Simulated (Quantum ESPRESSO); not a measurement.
Consider HfN, space group Fm-3m.

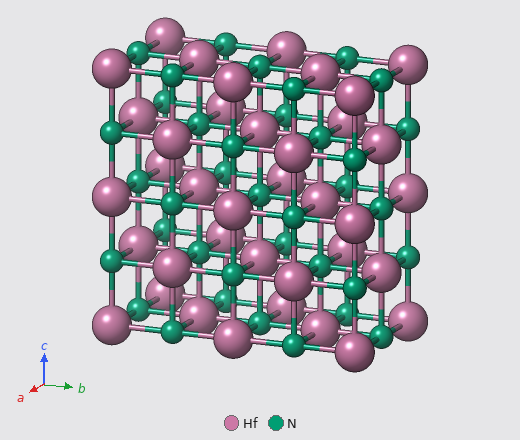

The structure (hafnium pink, nitrogen teal). 1×2×2 conventional cells are drawn. Some periodic images of atoms are drawn too.

```xyz
2
Lattice="-2.2234 0.0000 2.2234 0.0000 2.2234 2.2234 -2.2234 2.2234 0.0000" Properties=species:S:1:pos:R:3 pbc="T T T"
Hf    0.0000    0.0000    0.0000
N    -2.2234    2.2234    2.2234
```

Level of theory: DFT LDA, scalar-relativistic, plane waves, PseudoDojo norm-conserving pseudopotentials, in Quantum ESPRESSO 7.5. Run with cutoff 92 Ry, 16×16×16 k-mesh, Marzari-Vanderbilt occupations, smearing width 0.02 Ry, acoustic sum rule “simple”.

Unit eigenvectors of the mass-weighted matrix after the sum rule; no LO-TO term.

The database entry behind the starting cell differs from later determinations by our own check (about 0.3 % short), so it need not match the best structure at ambient conditions.

Q: Give the vibrational modes at Γ at this level of theory.

2 atoms give 6 modes, of which three are translations at zero and 3 are optical. In the optical mode the centre of mass rests, so N takes the share M(Hf)/(M(N) + M(Hf)) = 93 % of the kinetic energy. The highest mode in this list at Γ lies at 526.7 cm⁻¹.

Modes at Γ, with each element's share of the kinetic energy:

| mode | frequency (cm⁻¹) | symmetry | Hf % | N % |
| --- | --- | --- | --- | --- |
| 1 | 0.0 | acoustic | 93 | 7 |
| 2 | 0.0 | acoustic | 93 | 7 |
| 3 | 0.0 | acoustic | 93 | 7 |
| 4 | 526.7 | T1u | 7 | 93 |
| 5 | 526.7 | T1u | 7 | 93 |
| 6 | 526.7 | T1u | 7 | 93 |

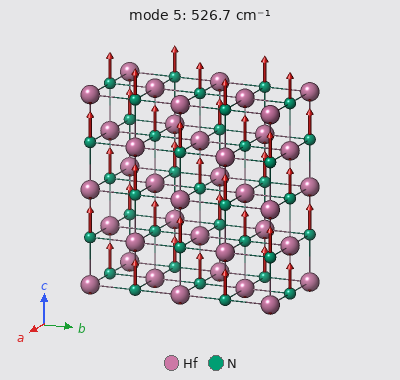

Displacement patterns of mode 5 at Γ; arrows are exaggerated. 1×2×2 conventional cells are drawn.

Wall times in the study that this comes from, which may hold more runs than are used here (LDA, HfN, 2 atoms, k-mesh 16×16×16, cutoff 92 Ry), on shared hosts:

| program | run | hardware | wall time |
| --- | --- | --- | --- |
| Quantum ESPRESSO's pw.x | SCF | 4 MPI ranks of Arm Neoverse V1 | 26 s |
| Quantum ESPRESSO's ph.x | phonons by linear response | 4 MPI ranks of Arm Neoverse V1 | 4.7 min |
| Quantum ESPRESSO's dynmat.x | zone-centre modes, IR and Raman | 1 thread of Arm Neoverse V1 | 0.45 s |

Each time is that of one step. Some steps read the files of earlier runs, which need not all be listed here.

[Host names and launcher messages were left out of these logs when they were recorded.]

[Logs are printed without paths, hosts, clocks, repeated set-up lines and the standing remarks that a program may print on its own settings, such as how far it seeks lower states.]

[Hosts, paths, dates, database ids (printed as entryN), source tags and the programs' standing remarks are cut or masked in the printed files.]
